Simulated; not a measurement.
# Run report: CH6AlFO, single-point calculation

The run: single-point calculation of CH6AlFO. Method and program: RKS PBE0-D4/def2-TZVPP.

The geometry is the product side of a reaction. The reaction was set up to form Al1–O6 and H2–H5 and to break Al1–H2 and H5–O6 (atoms counted from 1 in the order of the input); sticks are drawn by distance alone. The geometry comes from this level: PBE0-D4/def2-TZVP.

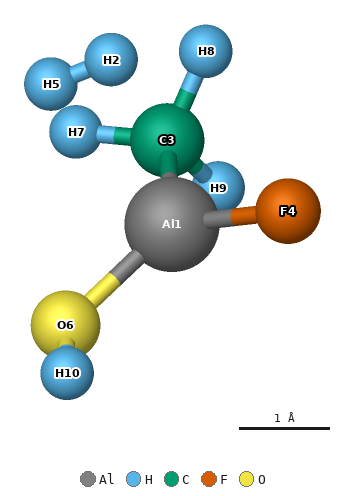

The input geometry (ball-and-stick view, seen at an oblique angle; atoms are numbered from 1 in the order of the input). Sticks mark near contacts. Bond lengths as drawn: Al–C 1.93 Å, Al–F 1.66 Å, Al–O 1.69 Å, C–H 1.09 Å, H–H 0.75 Å and H–O 0.96 Å.

**Input**
```yaml
crystal:
  periodic: [false, false, false]
  atoms:
    - {symbol: Al, position_ang: [-0.303896, -0.428142, -0.404164]}
    - {symbol: H, position_ang: [-0.873842, 1.928339, -0.459741]}
    - {symbol: C, position_ang: [0.430686, -0.457660, 1.380672]}
    - {symbol: F, position_ang: [-1.942301, -0.486100, -0.646532]}
    - {symbol: H, position_ang: [-0.163921, 1.966031, -0.704640]}
    - {symbol: O, position_ang: [0.713829, -0.525909, -1.753275]}
    - {symbol: H, position_ang: [1.447607, -0.058262, 1.397007]}
    - {symbol: H, position_ang: [-0.180429, 0.122175, 2.076713]}
    - {symbol: H, position_ang: [0.476278, -1.480422, 1.766608]}
    - {symbol: H, position_ang: [0.395890, -0.580051, -2.652648]}
basis:
  gaussian: {orbitals: def2-TZVPP}
hamiltonian: {xc: pbe0, dispersion: d4}
output: {orbitals: {seedname: orbitals}}
```

Hardware: 4 threads of Arm Neoverse V2, 23 GiB of memory available, shared host.

Launched with:
```bash
dft run in.yaml --threads 4 --pin off --events-out ev --progress --plain --max-ram 9574MiB
```

**What the program printed**
```
Functional definition: PBE0
  name "PBE0"
  cite "Adamo & Barone, J. Chem. Phys. 110, 6158 (1999) doi:10.1063/1.478522"
  cite "Perdew, Burke & Ernzerhof, Phys. Rev. Lett. 77, 3865 (1996) doi:10.1103/PhysRevLett.77.3865"
  parent pbe
  parameter a = 0.25
  parameter kappa = 0.804
  parameter beta = 0.06672455060314922
  exchange = (1 - a)*pbe_x(kappa = kappa, mu = beta*pi^2/3) + a*exact_x
  correlation = pbe_c(beta = beta)
1141 factors; their error is unknown
mean field evaluation 1: about -12480.8788 eV, gradient 8.1e1 eV
mean field evaluation 2: about -12466.9284 eV, gradient 1.2e2 eV
mean field evaluation 4: about -12492.4863 eV, gradient 5.4e0 eV
mean field evaluation 8: about -12492.5654 eV, gradient 3.1e-1 eV
mean field -12492.56547824 eV, -459.0933135604 hartree, gradient 3.4e-5 eV, S^2 0.000000; 0 other end points of the search recorded, 0 dependent functions left out
reference -12492.56551179 eV, -459.0933147934 hartree; 21, 21 occupied and 198, 198 virtual orbitals, 1141 factors
Total energy: -12492.69036949 eV, -459.0979032289 hartree
```

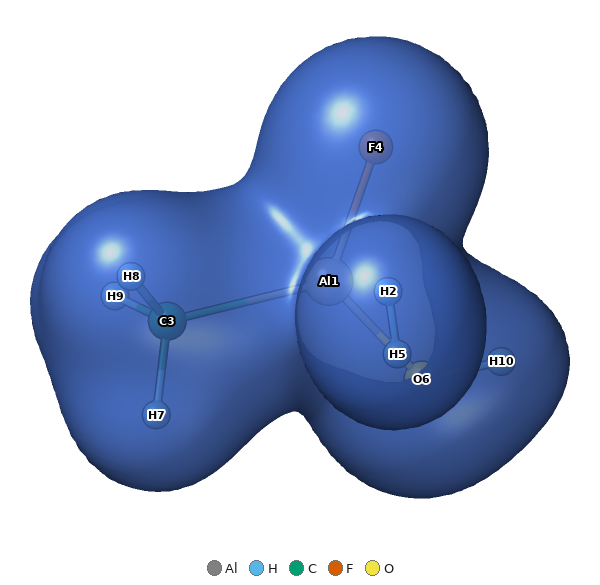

Isosurface of the electron density at 0.05 e/Å³ (blue), seen from the side. At this value the surface is in one piece. On the grid the lowest density along these lines, outside the cores, is 0.08 e/Å³ (Al···H, 2.42 Å), 0.77 e/Å³ (Al–F, 1.66 Å), 0.79 e/Å³ (Al–O, 1.69 Å) and 0.66 e/Å³ (C–Al, 1.93 Å).

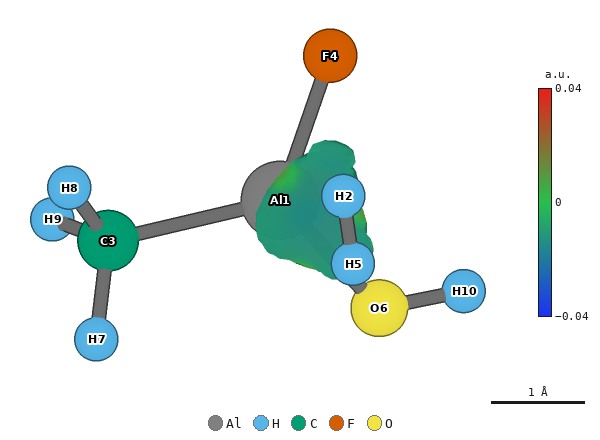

Non-covalent interaction (NCI) plot: the surface where the reduced density gradient is 0.4, for densities under 0.05 a.u., coloured by sign(λ₂)ρ; seen from the side.

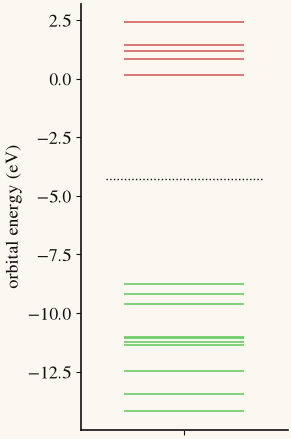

Orbital energies near the frontier; the dotted line parts filled from empty levels, and levels within 0.02 eV of each other stand side by side. Highest filled −8.76 eV, lowest empty 0.16 eV, 8.92 eV apart.

**Results in brief**

- outcome: converged
- total energy: −12492.6904 eV
- mean-field energy: −12492.5655 eV
- dispersion energy: −0.1249 eV
- SCF solution under orbital rotations: stable
- HOMO: −8.76 eV
- LUMO: 0.16 eV
- wall time: 1.8 s (CPU time 6.5 s)
- peak memory: 0.44 GiB
